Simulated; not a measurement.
Single-point calculation, with input and output: Tl3VSe4

The run: single-point calculation of Tl3VSe4 (I-43m, 8 atoms in the cell). Method and program: DFT LDA, scalar-relativistic, plane waves, PAW, no spin polarisation.

The structure derives from a Materials Project entry. Figures and captions count atoms from 1; the log counts them from 0 in places.

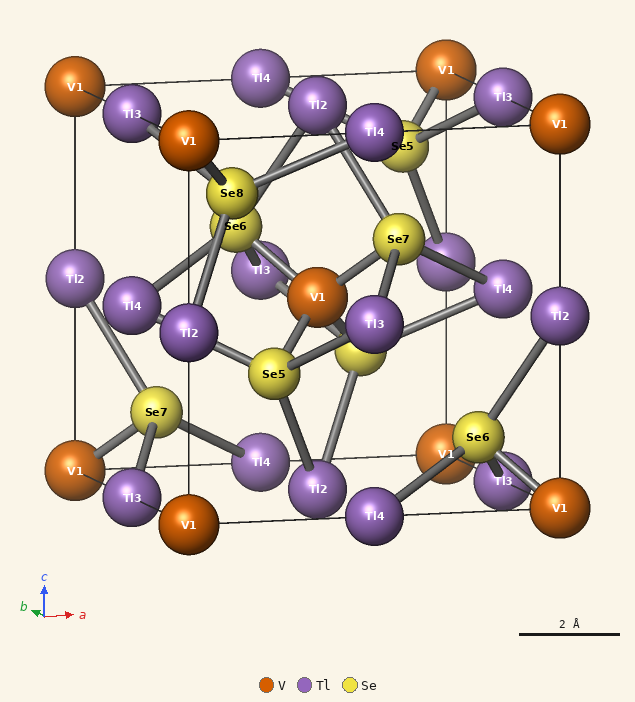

Fig. 1: The input geometry (ball-and-stick view of the cell 2 times as large as that of the calculation, set on its symmetry axes, seen slightly off an axis; atoms are numbered from 1 in the order of the input). Near neighbours in the crystal (not all of them lie inside the picture): V has 4 Se at 2.28 Å; Tl has 4 Se at 3.20 Å; Se has 3 Tl at 3.20 Å and 1 V at 2.28 Å.

**Input**
```yaml
crystal:
  lattice:
    - [-3.91936841, 3.91936841, 3.91936841]
    - [3.91936841, -3.91936841, 3.91936841]
    - [3.91936841, 3.91936841, -3.91936841]
  atoms:
    - { symbol: V, position: [0.0, 0.0, 0.0] }
    - { symbol: Tl, position: [0.5, 0.5, 0.0] }
    - { symbol: Tl, position: [0.5, 0.0, 0.5] }
    - { symbol: Tl, position: [0.0, 0.5, 0.5] }
    - { symbol: Se, position: [0.66378625, 0.66378625, 0.66378625] }
    - { symbol: Se, position: [0.33621375, 0.0, 0.0] }
    - { symbol: Se, position: [0.0, 0.33621375, 0.0] }
    - { symbol: Se, position: [0.0, 0.0, 0.33621375] }
basis:
  ecutwfc: 420
  fft_grid_basis: typed
kpoints:
  mp_grid: { grid: [6, 6, 6] }
hamiltonian:
  xc: lda
scf:
  occupations: { method: gaussian, width: 0.05 }
output:
  forces: true
  stress: true
  eigenvalues: true
  bader: true
  write_density: true
  volumetric_format: npy
```

Hardware: 2 threads of Intel Xeon (Granite Rapids), 192 GiB of memory available, shared host.

Command:
```bash
dft run input.yaml --threads 2 --pin off --max-ram 4096MiB --backend cpu --events-out ev --progress --plain --runs-dir out
```

**Log**
```
Engine: dft, x86_64-unknown-linux-gnu
Pseudopotentials: kind: paw
Pseudopotential: V, paw, valence charge 13, recommended cutoff 420 eV (normal), V.paw
Pseudopotential: Tl, paw, valence charge 13, recommended cutoff 420 eV (normal), Tl.paw
Pseudopotential: Se, paw, valence charge 16, recommended cutoff 420 eV (normal), Se.paw
Functional definition: SPW92
  exchange = slater_x
  correlation = pw_c
Crystal: 8 atoms, lattice volume = 240.829 Å³
Basis set: ecut = 420 eV, 4729 PW (Γ)
Bands: 70, of which v1, the nominal top of the filled ones, is band 58 counted from 1 (57 counted from 0)
Symmetry: 24 space group operations
Space group: I-43m (ITA 217), of the structure as read, at distance tolerance 6.2e-5 Å
k-points: 16 of 216 (time reversal used)
Non-local potential: V, projectors of the file, l = 0: 3, l = 1: 2, l = 2: 3, l = 3: 1
Non-local potential: Tl, projectors of the file, l = 0: 2, l = 1: 2, l = 2: 2, l = 3: 1
Non-local potential: Se, projectors of the file, l = 0: 2, l = 1: 2, l = 2: 3, l = 3: 1
PAW form: soft (Blöchl's): semilocal exchange-correlation on the pseudo side does not see the compensation charge
PAW frozen core: V, regenerated for the run's functional, and the local potential with it (the file was generated under x = pbe(κ = 0.804, μ = 0.2195149727645171), c = pbe(β = 0.06672455060314922))
PAW frozen core: Tl, regenerated for the run's functional, and the local potential with it (the file was generated under x = pbe(κ = 0.804, μ = 0.2195149727645171), c = pbe(β = 0.06672455060314922))
PAW frozen core: Se, regenerated for the run's functional, and the local potential with it (the file was generated under x = pbe(κ = 0.804, μ = 0.2195149727645171), c = pbe(β = 0.06672455060314922))
PAW one-centre angular grid: V, 590 points (default); XC on 64 Gauss nodes
PAW one-centre angular grid: Tl, 590 points (default); XC on 64 Gauss nodes
PAW one-centre angular grid: Se, 590 points (default); XC on 64 Gauss nodes
Initial density: superposition of atomic densities (neutral atoms: chi_scale 0, normalization atom), corrected by the library's trained network
Initial wavefunctions: pseudopotential atomic-orbital guess
Functional: x = slater, c = lda
SCF iter   1: F=—  HF=-57836.649437 eV  |F-HF|=—  |Δ(HF+E_count)|=         —  Δρ=4.44e-3  dr2=4.20e-2  ethr=1.77e-3  ⟨swp⟩=6.2  Hψ=3880  notcnv=0  defer=8
preconditioner: auto → Resta (q_TF=auto, 2.416 Å⁻¹)  ε∞=4.8  [insulator: Δε(μ)=1.503 eV  Ē_g=10.104 eV  σ=0.050 eV  W_gap=1.00  n_scr=54 (ndim 8)  ℏωp=19.7 eV  f_vac=0.013  D(μ)=0.00/eV (n_scr^D=0)  ε∞_Penn≈4.8]
SCF iter   2: F=—  HF=-57836.642090 eV  |F-HF|=—  |Δ(HF+E_count)|=   7.35e-3  Δρ=3.63e-3  dr2=3.16e-2  ethr=3.62e-5  ⟨swp⟩=2.1  Hψ=1834  notcnv=0  defer=17
SCF iter   3: F=—  HF=-57836.652716 eV  |F-HF|=—  |Δ(HF+E_count)|=   1.06e-2  Δρ=7.01e-3  dr2=2.08e-1  ethr=2.72e-5  ⟨swp⟩=2.0  Hψ=2108  notcnv=0  defer=4  recentre
automatic band count: iteration 3 solves 68 bands in place of 70: the levels show a gap, and the empty bands left out lie too high to hold charge; the band table lists the bands solved (type scf.n_extra_bands for more)
SCF iter   4: F=—  HF=-57836.638250 eV  |F-HF|=—  |Δ(HF+E_count)|=   1.45e-2  Δρ=7.52e-4  dr2=1.45e-3  ethr=2.72e-5  ⟨swp⟩=2.0  Hψ=1767  notcnv=0  defer=4
SCF iter   5: F=—  HF=-57836.638077 eV  |F-HF|=—  |Δ(HF+E_count)|=   1.72e-4  Δρ=1.71e-4  dr2=7.58e-5  ethr=1.25e-6  ⟨swp⟩=2.1  Hψ=1276  notcnv=0
automatic band count: iteration 5 solves 67 bands in place of 68: the levels show a gap, and the empty bands left out lie too high to hold charge; the band table lists the bands solved (type scf.n_extra_bands for more)
SCF iter   6: F=—  HF=-57836.637985 eV  |F-HF|=—  |Δ(HF+E_count)|=   9.26e-5  Δρ=6.31e-5  dr2=8.37e-6  ethr=6.53e-8  ⟨swp⟩=2.0  Hψ=1339  notcnv=0  defer=6
SCF iter   7: F=—  HF=-57836.637987 eV  |F-HF|=—  |Δ(HF+E_count)|=   2.05e-6  Δρ=1.02e-5  dr2=3.86e-7  ethr=7.22e-9  ⟨swp⟩=2.0  Hψ=1194  notcnv=0  defer=7
SCF iter   8: F=—  HF=-57836.637987 eV  |F-HF|=—  |Δ(HF+E_count)|=   2.88e-8  Δρ=8.64e-6  dr2=2.85e-7  ethr=8.62e-11  ⟨swp⟩=6.1  Hψ=3669  notcnv=0
SCF iter   9: F=-57836.637987 eV  HF=-57836.637987 eV  |F-HF|=4.37e-9  |Δ(HF+E_count)|=   1.70e-8  Δρ=1.23e-6  dr2=5.87e-9  ethr=8.62e-11  ⟨swp⟩=2.2  Hψ=3160  notcnv=0
SCF 1 converged in 9 iterations: F = -57836.637987 eV  dr2 = 5.87e-9
  greatest PAW one-centre occupation: 1.000 electrons in one spin orbital (limit 2), on the Se atom at site 7 (counted from 0), in its partial waves of l = 2
SCF converged after 9 iterations
Free energy (F): -57836.637987 eV
Harris-Foulkes:  -57836.637987 eV  (|F-HF|=4.37e-9)
Internal energy: -57836.637987 eV  (E = F + TS)
E sigma→0 (E₀):  -57836.637987 eV
Fermi energy:    6.605828 eV
--- Per-component energies (eV) ---
  E_band       = -1988.550110
  E_kinetic    = 1803.344866
  E_local      = -15647.309701  (includes V_loc(G=0)·N_el)
  E_nonlocal   = -1432.844855
  E_hartree    = 7216.221171
  E_xc         = -1226.905189
  E_vxc        = -982.839953  (∫ρ·V_xc dr)
  E_paw        = -37968.693304  (= ΣΔE_a)
  E_vpaw       = -161.336743  (= ΣTr[D̂ρ^β])
  E_aug_tail   = -0.002129  (compensation charges beyond the density's cutoff)
  E_ewald      = -10589.239761
  E_core_change = 8.790916  (= ΣΔE_core)
  E_smearing   = -0.000000  (= −TS)
  E_closure    = 0.000000  (closes the sum)
  Σ components = -57836.637987   (vs F -57836.637987, Δ=0.00e0)
--- Forces (eV/Å), atoms counted from 1 ---
  atom   1  V     -0.00000000    -0.00000000     0.00000000
  atom   2  Tl    -0.00000000     0.00000000     0.00000000
  atom   3  Tl    -0.00000000     0.00000000    -0.00000000
  atom   4  Tl     0.00000000    -0.00000000     0.00000000
  atom   5  Se     0.13003705     0.13003705     0.13003705
  atom   6  Se     0.13003705    -0.13003705    -0.13003705
  atom   7  Se    -0.13003705     0.13003705    -0.13003705
  atom   8  Se    -0.13003705    -0.13003705     0.13003705
  max |Σ_I F_I| component: 1.11e-16 eV/Å
--- Stress (GPa, compression-positive) ---
       -3.231490      -0.000000      -0.000000
        0.000000      -3.231490       0.000000
       -0.000000      -0.000000      -3.231490
  P = ⅓ Tr σ = -3.2315 GPa (-32.315 kbar)
--- Band table (eV; the first three rows and the last of 16) ---
  k-point 0: bands = ["-57.3153", "-40.6548", "-40.6548", "-40.6548", "-40.6548", "-40.6548", "-40.6547", "-40.6547", "-40.6547", "-40.6436", "-40.6436", "-40.6436", "-40.6394", "-40.6363", "-40.6363", "-40.6363", "-40.6363", "-40.6363", "-40.6357", "-40.6357", "-40.6357", "-31.5057", "-31.5057", "-31.5057", "-6.2802", "-5.5816", "-5.5816", "-5.5816", "-4.3462", "-4.3462", "-4.2072", "-4.2072", "-4.2072", "-4.1950", "-4.1950", "-4.1950", "-4.1949", "-4.1522", "-4.1522", "-4.1127", "-4.0845", "-4.0845", "-4.0845", "1.0060", "1.3519", "1.3519", "3.4846", "3.4846", "3.4846", "3.8897", "4.0245", "4.0245", "4.0245", "4.3894", "4.3894", "4.3894", "5.1023", "5.1023", "8.0936", "8.0936", "8.1941", "8.1941", "8.1941", "9.8620", "9.8620", "9.8620", "11.3564"]
  k-point 1: bands = ["-57.3152", "-40.6548", "-40.6548", "-40.6548", "-40.6548", "-40.6548", "-40.6547", "-40.6547", "-40.6547", "-40.6436", "-40.6436", "-40.6436", "-40.6394", "-40.6363", "-40.6363", "-40.6363", "-40.6363", "-40.6363", "-40.6358", "-40.6358", "-40.6357", "-31.5057", "-31.5057", "-31.5057", "-6.2336", "-5.6019", "-5.5876", "-5.5841", "-4.3417", "-4.3316", "-4.2267", "-4.2193", "-4.2137", "-4.1976", "-4.1936", "-4.1916", "-4.1898", "-4.1643", "-4.1611", "-4.1255", "-4.0868", "-4.0844", "-4.0639", "0.8847", "1.1681", "1.3305", "3.3479", "3.3870", "3.6399", "3.8306", "4.2129", "4.2460", "4.3748", "4.4025", "4.4622", "4.5476", "5.1488", "5.1538", "7.7675", "7.9383", "8.2547", "8.3418", "8.4489", "9.5028", "9.6104", "9.8278", "10.8300"]
  k-point 2: bands = ["-57.3152", "-40.6548", "-40.6548", "-40.6548", "-40.6547", "-40.6547", "-40.6547", "-40.6547", "-40.6547", "-40.6436", "-40.6436", "-40.6436", "-40.6394", "-40.6363", "-40.6363", "-40.6363", "-40.6363", "-40.6362", "-40.6358", "-40.6358", "-40.6358", "-31.5057", "-31.5057", "-31.5057", "-6.1197", "-5.6636", "-5.5993", "-5.5895", "-4.3326", "-4.2924", "-4.2549", "-4.2341", "-4.2214", "-4.2047", "-4.2036", "-4.1961", "-4.1890", "-4.1848", "-4.1604", "-4.1517", "-4.0917", "-4.0884", "-4.0406", "0.6719", "0.8910", "1.2848", "3.2022", "3.3105", "3.7892", "4.0506", "4.0556", "4.3442", "4.5708", "4.7139", "4.7700", "5.1961", "5.3633", "5.4662", "7.4770", "7.7356", "8.0072", "8.3672", "8.6609", "9.2135", "9.3019", "9.6178", "10.1466"]
  k-point 15: bands = ["-57.3152", "-40.6548", "-40.6548", "-40.6548", "-40.6547", "-40.6547", "-40.6547", "-40.6547", "-40.6547", "-40.6436", "-40.6436", "-40.6436", "-40.6394", "-40.6363", "-40.6363", "-40.6363", "-40.6362", "-40.6362", "-40.6358", "-40.6358", "-40.6358", "-31.5057", "-31.5057", "-31.5057", "-5.9531", "-5.6309", "-5.6309", "-5.6309", "-4.3714", "-4.2727", "-4.2727", "-4.2727", "-4.2698", "-4.2698", "-4.2057", "-4.2057", "-4.2057", "-4.1358", "-4.1358", "-4.1139", "-4.1139", "-4.1139", "-4.0208", "0.0657", "0.0657", "2.4614", "3.3981", "3.5445", "3.5445", "3.5445", "4.4427", "4.4427", "4.4427", "5.3730", "5.3730", "5.8427", "5.8427", "5.8427", "7.6905", "7.6905", "7.6905", "8.2367", "8.2367", "8.7122", "8.7122", "8.7122", "10.3487"]
--- Bader charges: 8 sites ---
  site symbol  charge [e]  shift [e]
     0      V      1.2371     0.0016
     1     Tl      0.4925     0.0000
     2     Tl      0.4925     0.0000
     3     Tl      0.4925     0.0000
     4     Se     -0.6786     0.0004
     5     Se     -0.6786     0.0004
     6     Se     -0.6786     0.0004
     7     Se     -0.6786     0.0004
  estimated error of the sums over rays = 6.3e-4 e
```

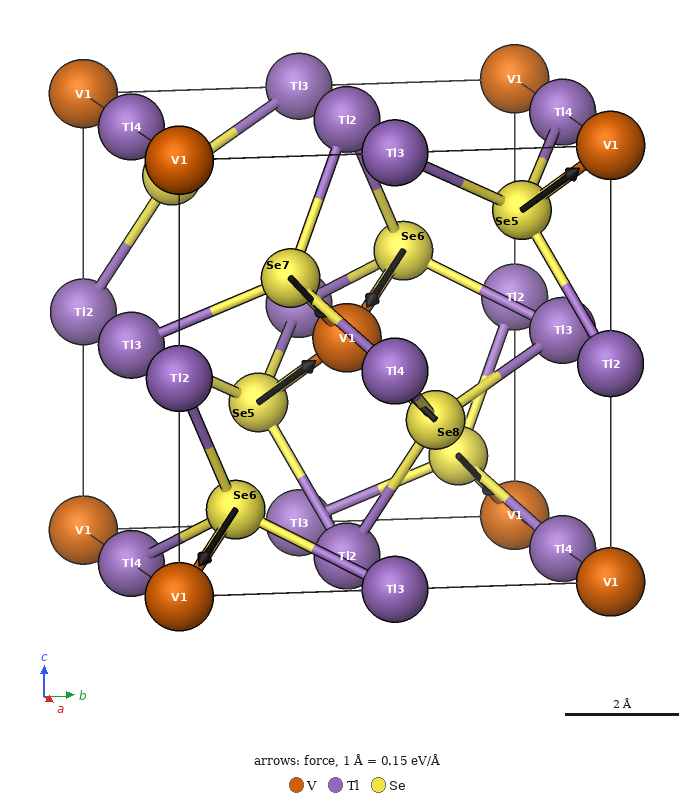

Fig. 2: Forces on the atoms as black arrows (ball-and-stick view of the cell 2 times as large as that of the calculation, set on its symmetry axes, seen slightly off an axis; atoms are numbered from 1 in the order of the input). The largest act on all 4 Se atoms (0.23 eV/Å). The geometry is not a stationary point of this energy.

**Results in brief**

- outcome: converged
- space group (tolerance 0.01 Å): I-43m (217)
- electrons treated: 116
- free energy: −57836.6380 eV
- Fermi energy: 6.606 eV
- gap on the k-point mesh: 1.53 eV
- pressure: −3.23 GPa
- largest force (length of the vector): 0.225 eV/Å
- wall time: 29 s (CPU time 58 s)
- peak memory: 0.64 GiB

**Remarks**

Spin–orbit coupling is left out, which matters for Tl.
